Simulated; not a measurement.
# H2 (singlet): one geometry, many settings

What do other methods and options give for H2 (singlet) at this geometry, and how long do they take?

The runs use an electronic-structure code, Gaussian basis; the settings change from run to run.

12 further runs of the same task are left out: 3 that didn't finish, 9 set aside as unsound or not needed.

**1. The system**

The geometry is an MP2(full)/6-31G* stationary point (not a proven minimum).

2 atoms, charge 0, spin multiplicity 1.

Atoms are counted from 1 here; the program's logs count them from 0.

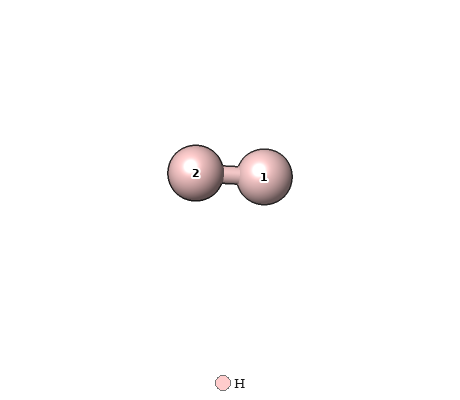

The geometry (hydrogen pink); atoms are numbered from 1 in the order of the file.

**2. MP2 on UHF/def2-TZVP**

in.yaml

```yaml
crystal:
  periodic: [false, false, false]
  atoms:
    - {symbol: H, position_ang: [0.000000, 0.000000, 0.000000]}
    - {symbol: H, position_ang: [0.000000, 0.000000, 0.737166]}
basis:
  gaussian: {orbitals: def2-TZVP, point_charges: [{charge: -0.50, position_ang: [4.130, -0.932, -0.728]}]}
magnetization: {spin_polarized: true, initial_magnetization: 0}
correlation: {method: mp2, electrons: outside_noble_gas}
accuracy: high
scf: {lower_state_search: off}
output: {forces: true}
```

Started as:

```
$ dft run in.yaml --threads 1 --pin off --events-out ev --progress --plain --max-ram 2393MiB
```

What it wrote:

```text
Functional definition: HF
  name "HF"
  cite "Fock, Z. Phys. 61, 126 (1930) doi:10.1007/BF01340294"
  parent pbe
  exchange = exact_x
  correlation = 0
these checks for a lower state are left out or cut short: starts, cluster_reference, orbital_swaps, neighbouring_geometries, increment
153 factors; integrals over basis functions are off by at most 1.0e-7 eV
mean field evaluation 1: about -30.7361 eV, gradient 2.6e0 eV
mean field evaluation 2: about -30.7348 eV, gradient 2.6e0 eV
mean field evaluation 4: about -30.8153 eV, gradient 4.3e-2 eV
mean field evaluation 8: about -30.8152 eV, gradient 1.5e-5 eV
mean field -30.81522671 eV, -1.1324386942 hartree, gradient 4.0e-8 eV, S^2 0.000000; 0 other end points of the search recorded, 0 dependent functions left out
reference -30.81522671 eV, -1.1324386942 hartree; 1, 1 occupied and 11, 11 virtual orbitals, 153 factors
second order -0.75510104 eV of doubles, -0.00000000 eV of singles
the calculation of the forces begins
Total energy: -31.57032775 eV, -1.1601881458 hartree
Atom 0 at     0.000000     0.000000     0.000000 Å, force     0.011209    -0.002529    -0.005351 eV/Å
Atom 1 at     0.000000     0.000000     0.737166 Å, force    -0.012447     0.002809     0.007791 eV/Å
Dipole moment:     0.003533    -0.000797    -0.006232 e Å
Checks for a lower state left out: starts, cluster_reference, orbital_swaps, neighbouring_geometries, increment
```

It took 0.06 s on 1 thread of Intel Xeon 6975P-C, shared host.

From the report: ⟨S²⟩ of the determinant 0.000 (pure singlet: 0.00).

**3. CCSD on UHF/6-31G***

in.yaml

```yaml
crystal:
  periodic: [false, false, false]
  atoms:
    - {symbol: H, position_ang: [0.000000, 0.000000, 0.000000]}
    - {symbol: H, position_ang: [0.000000, 0.000000, 0.737166]}
basis:
  gaussian: {orbitals: "6-31G*"}
magnetization: {spin_polarized: true, initial_magnetization: 0}
correlation: {method: ccsd, electrons: outside_noble_gas, diis_vectors: 2}
```

Launched as before.

What it wrote:

```text
Functional definition: HF
  name "HF"
  cite "Fock, Z. Phys. 61, 126 (1930) doi:10.1007/BF01340294"
  parent pbe
  exchange = exact_x
  correlation = 0
64 factors; integrals over basis functions are off by at most 1.7e-3 eV
mean field evaluation 1: about -30.6140 eV, gradient 2.5e0 eV
mean field evaluation 2: about -30.6118 eV, gradient 2.5e0 eV
mean field evaluation 4: about -30.6616 eV, gradient 5.2e-4 eV
mean field evaluation 8: about -30.6140 eV, gradient 2.5e0 eV
mean field -30.66159068 eV, -1.1267926743 hartree, gradient 1.6e-6 eV, S^2 0.000000; 1 other end points of the search recorded, 0 dependent functions left out
reference -30.66159068 eV, -1.1267926743 hartree; 1, 1 occupied and 3, 3 virtual orbitals, 64 factors
second order -0.47209057 eV of doubles, -0.00000000 eV of singles
cycle   1  -0.61011148 eV  change   -1.4e-1 eV  update   2.6e-2
cycle   2  -0.67615061 eV  change   -6.6e-2 eV  update   9.5e-3
cycle   3  -0.67618736 eV  change   -3.7e-5 eV  update   8.4e-4
cycle   4  -0.67629032 eV  change   -1.0e-4 eV  update   6.4e-5
cycle   5  -0.67629816 eV  change   -7.8e-6 eV  update   9.9e-6
cycle   6  -0.67629294 eV  change    5.2e-6 eV  update   1.3e-6
cycle   7  -0.67629156 eV  change    1.4e-6 eV  update   3.1e-7
Total energy: -31.33788224 eV, -1.1516459307 hartree
```

Run time: 0.09 s. Hardware: 1 thread of Intel Xeon 6975P-C, shared host.

From the report: ⟨S²⟩ of the determinant 0.000 (pure singlet: 0.00); correlation -0.6763 eV; T1 0.004; largest double amplitude 0.08.

**4. MP2 on UHF/6-31G***

in.yaml, as its differences from that of step 3:

```diff
@@ -8,2 +8,2 @@
 magnetization: {spin_polarized: true, initial_magnetization: 0}
-correlation: {method: ccsd, electrons: outside_noble_gas, diis_vectors: 2}
+correlation: {method: mp2, electrons: outside_noble_gas}
```

Same command.

What it wrote:

```text
Functional definition: HF
  name "HF"
  cite "Fock, Z. Phys. 61, 126 (1930) doi:10.1007/BF01340294"
  parent pbe
  exchange = exact_x
  correlation = 0
64 factors; integrals over basis functions are off by at most 1.7e-3 eV
mean field evaluation 1: about -30.6140 eV, gradient 2.5e0 eV
mean field evaluation 2: about -30.6118 eV, gradient 2.5e0 eV
mean field evaluation 4: about -30.6616 eV, gradient 5.2e-4 eV
mean field evaluation 8: about -30.6616 eV, gradient 1.6e-6 eV
mean field -30.66159068 eV, -1.1267926743 hartree, gradient 1.6e-6 eV, S^2 0.000000; 0 other end points of the search recorded, 0 dependent functions left out
reference -30.66159068 eV, -1.1267926743 hartree; 1, 1 occupied and 3, 3 virtual orbitals, 64 factors
second order -0.47209057 eV of doubles, -0.00000000 eV of singles
Total energy: -31.13368125 eV, -1.1441416829 hartree
```

It took 0.03 s on 1 thread of Intel Xeon 6975P-C, shared host.

From the report: ⟨S²⟩ of the determinant 0.000 (pure singlet: 0.00).

**5. CISD/cc-pVTZ-DK**

in.yaml

```yaml
crystal:
  periodic: [false, false, false]
  atoms:
    - {symbol: H, position_ang: [0.000000, 0.000000, 0.000000]}
    - {symbol: H, position_ang: [0.000000, 0.000000, 0.737166]}
basis:
  gaussian: {orbitals: cc-pVTZ-DK}
hamiltonian: {pseudopotentials: {relativity: scalar}}
correlation: {active_space: {ras: {orbitals: [1, 0, 27], electrons: 2, max_holes: 2, max_particles: 2}, fixed_orbitals: true}}
output: {forces: true}
```

Same command.

What it wrote:

```text
Functional definition: HF
  name "HF"
  cite "Fock, Z. Phys. 61, 126 (1930) doi:10.1007/BF01340294"
  parent pbe
  exchange = exact_x
  correlation = 0
145 factors; integrals over basis functions are off by at most 1.0e-3 eV
mean field evaluation 1: about -30.7518 eV, gradient 3.7e0 eV
mean field evaluation 2: about -30.7500 eV, gradient 3.7e0 eV
mean field evaluation 4: about -30.8304 eV, gradient 5.9e-2 eV
mean field evaluation 8: about -30.8303 eV, gradient 1.8e-7 eV
mean field -30.83026046 eV, -1.1329911744 hartree, gradient 4.2e-7 eV, S^2 0.000000; 0 other end points of the search recorded, 0 dependent functions left out
reference -30.83026046 eV, -1.1329911744 hartree; 1, 1 occupied and 27, 27 virtual orbitals, 145 factors
state -31.90064855 eV, -1.1723272112 hartree
the calculation of the forces begins
Total energy: -31.90064855 eV, -1.1723272112 hartree
Relativity: scalar
Atom 0 at     0.000000     0.000000     0.000000 Å, force    -0.000000    -0.000000    -0.199832 eV/Å
Atom 1 at     0.000000     0.000000     0.737166 Å, force     0.000000     0.000000     0.199832 eV/Å
Dipole moment:     0.000000     0.000000     0.000000 e Å
```

Wall time 0.12 s (1 thread of Intel Xeon 6975P-C, shared host).

From the report: 136 determinants.

**6. The runs in one table**

```tsv
level	correlated	functions	energy (eV)	time
MP2 on UHF/def2-TZVP (beside a point charge)	outside noble gas	12	-31.5703	0.06 s
CCSD on UHF/6-31G*	outside noble gas	4	-31.3379	0.09 s
MP2 on UHF/6-31G*	outside noble gas	4	-31.1337	0.03 s
CISD/cc-pVTZ-DK (relativity set)	valence	28	-31.9006	0.12 s
```

**7. Summary of results**

| quantity | value |
| --- | --- |
| runs | 4 |
| quickest | MP2 on UHF/6-31G*, 0.03 s |
| slowest | CISD/cc-pVTZ-DK (relativity set), 0.12 s |

In words: Total energies in different bases, with other cores or another treatment of relativity can't be set against each other. CISD/cc-pVTZ-DK (relativity set) took 4 times as long as MP2 on UHF/6-31G*; the jobs differ in more than the method.
